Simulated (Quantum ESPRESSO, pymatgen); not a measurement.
# Which functional gets the lattice constants of TiSi₂ right?

TiSi₂, orthorhombic, space group Fddd (No. 70); a = 4.800 Å, b = 8.268 Å and c = 8.552 Å, as measured (the cell is taken from the Crystallography Open Database). The cell and the atoms were relaxed at zero pressure with seven functionals in Quantum ESPRESSO.

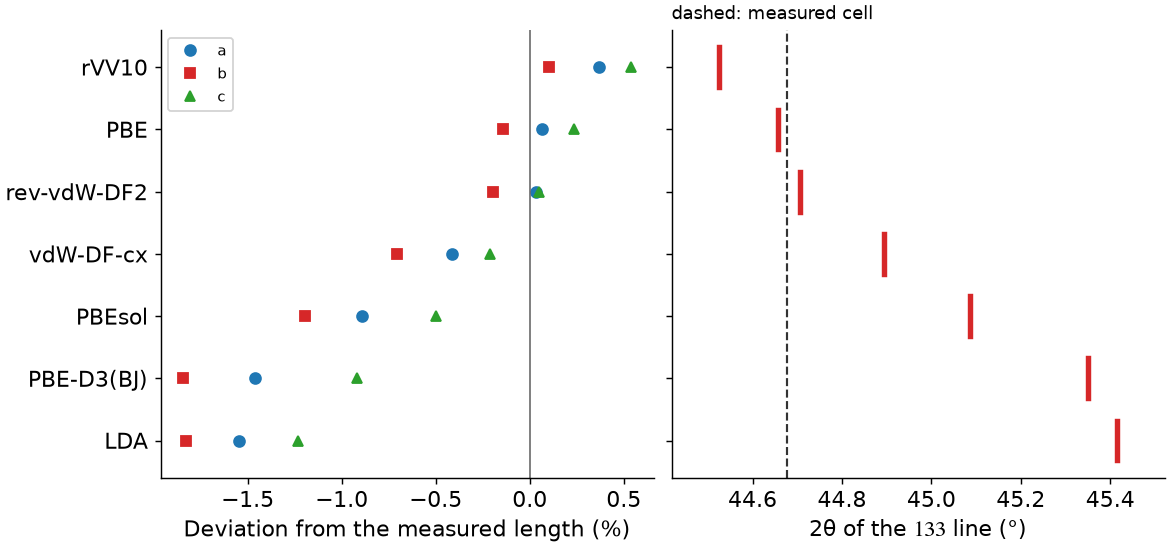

rev-vdW-DF2 and PBE come closest to the measured volume (−0.1 % and +0.2 %); LDA gives the smallest cell (−4.5 %) and rVV10 the largest (+1.0 %). LDA, PBEsol and PBE follow in their usual order: LDA binds most strongly, PBE least. The dispersion correction in PBE-D3(BJ) makes the cell's volume 4.3 % smaller than with PBE alone. In a powder pattern that matters: with X-rays of 1.39222 Å the (133) line stands at 44.68° for the measured cell and between 44.53° and 45.41° for the computed ones. The computed cells leave out thermal expansion and zero-point motion, which usually make a real cell slightly larger; the temperature of the measurement isn't recorded.

| functional | a (Å) | b (Å) | c (Å) | volume (%) |
| --- | --- | --- | --- | --- |
| measured | 4.800 | 8.268 | 8.552 |  |
| LDA | 4.726 | 8.117 | 8.447 | −4.5 |
| PBE-D3(BJ) | 4.730 | 8.116 | 8.474 | −4.2 |
| PBEsol | 4.757 | 8.169 | 8.510 | −2.6 |
| vdW-DF-cx | 4.780 | 8.210 | 8.534 | −1.3 |
| rev-vdW-DF2 | 4.802 | 8.252 | 8.556 | −0.1 |
| PBE | 4.803 | 8.256 | 8.572 | +0.2 |
| rVV10 | 4.818 | 8.276 | 8.598 | +1.0 |

What the underlying runs cost (TiSi2), on shared hosts:

| program | run | level | atoms | k-mesh | cutoff | hardware | wall time |
| --- | --- | --- | --- | --- | --- | --- | --- |
| pymatgen | X-ray powder pattern | – | – | – | – | 8 threads of Arm Neoverse V1 | 3.1 s |
| Quantum ESPRESSO's pw.x | cell relaxation | PBE | 6 | 9×9×9 | 544.2 eV | 8 MPI ranks of Arm Neoverse V1 | 3.9 min |
| Quantum ESPRESSO's pw.x | cell relaxation | PBEsol | 6 | 9×9×9 | 544.2 eV | 8 MPI ranks of Arm Neoverse V1 | 3.8 min |
| Quantum ESPRESSO's pw.x | cell relaxation | LDA | 6 | 9×9×9 | 544.2 eV | 8 MPI ranks of Arm Neoverse V1 | 4 min |
| Quantum ESPRESSO's pw.x | cell relaxation | PBE-D3(BJ) | 6 | 9×9×9 | 544.2 eV | 8 MPI ranks of Arm Neoverse V1 | 3.2 min |
| Quantum ESPRESSO's pw.x | cell relaxation | vdW-DF-cx | 6 | 9×9×9 | 544.2 eV | 8 MPI ranks of Arm Neoverse V1 | 4.6 min |
| Quantum ESPRESSO's pw.x | cell relaxation | rVV10 | 6 | 9×9×9 | 544.2 eV | 8 MPI ranks of Arm Neoverse V1 | 3.3 min |
| Quantum ESPRESSO's pw.x | cell relaxation | rev-vdW-DF2 | 6 | 9×9×9 | 544.2 eV | 8 MPI ranks of Arm Neoverse V1 | 4.1 min |

[This study's Quantum ESPRESSO runs used version 7.5.]
